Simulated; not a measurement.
# Vibrational spectrum of crystalline Co

Cobalt (Co) in the hexagonal space group P6₃/mmc, with a = 2.470 Å and c = 3.992 Å. Frequencies computed with PBE+D3(BJ) by density-functional perturbation theory on 4 × 4 × 4 wavevectors (a plane-wave cutoff of 420 eV and 24 × 24 × 12 k-points), at the computed lattice constants. The density of states beside it is slightly smoothed.

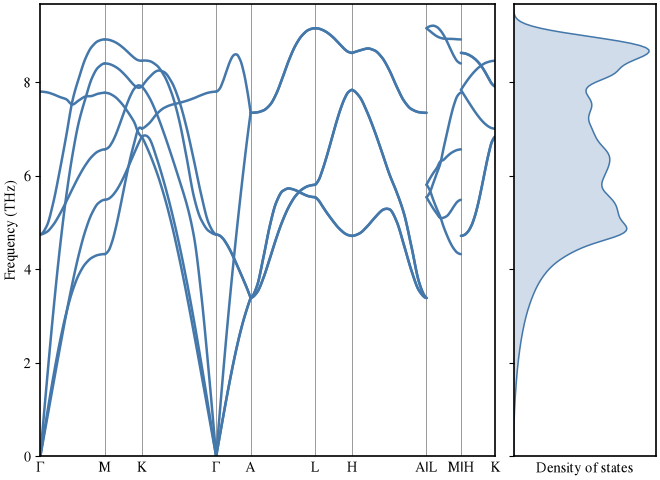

Half of the modes lie below 6.42 THz. Next to Γ, towards M, the slopes of the three acoustic branches are 3.3, 3.7 and 6.7 km/s; these are the speeds of sound in that direction. At 300 K the thermal energy kT corresponds to 6.25 THz; the harmonic heat capacity then reaches 91 % of the classical 3R per mole of atoms. The zero-point energy comes to 40.0 meV per atom.

| point | frequencies (THz) |
| --- | --- |
| Γ | 0.00 (3×), 4.75 (2×), 7.80 |
| M | 4.33, 5.49, 6.57, 7.78, 8.40, 8.92 |
| K | 6.84 (2×), 7.01, 7.91 (2×), 8.46 |
| A | 3.39 (4×), 7.35 (2×) |
| L | 5.54 (2×), 5.81 (2×), 9.16 (2×) |
| H | 4.72 (2×), 7.84 (2×), 8.63 (2×) |

The run is spin-polarised and ferromagnetic; other magnetic orders weren't compared here.

The run (DFPT phonons, PBE+D3(BJ), spin-polarised, Co, 2 atoms, k-mesh 24×24×12, cutoff 420 eV, q-mesh 4×4×4) took 22 min on 8 threads of Intel Xeon at 2.70GHz, shared host.
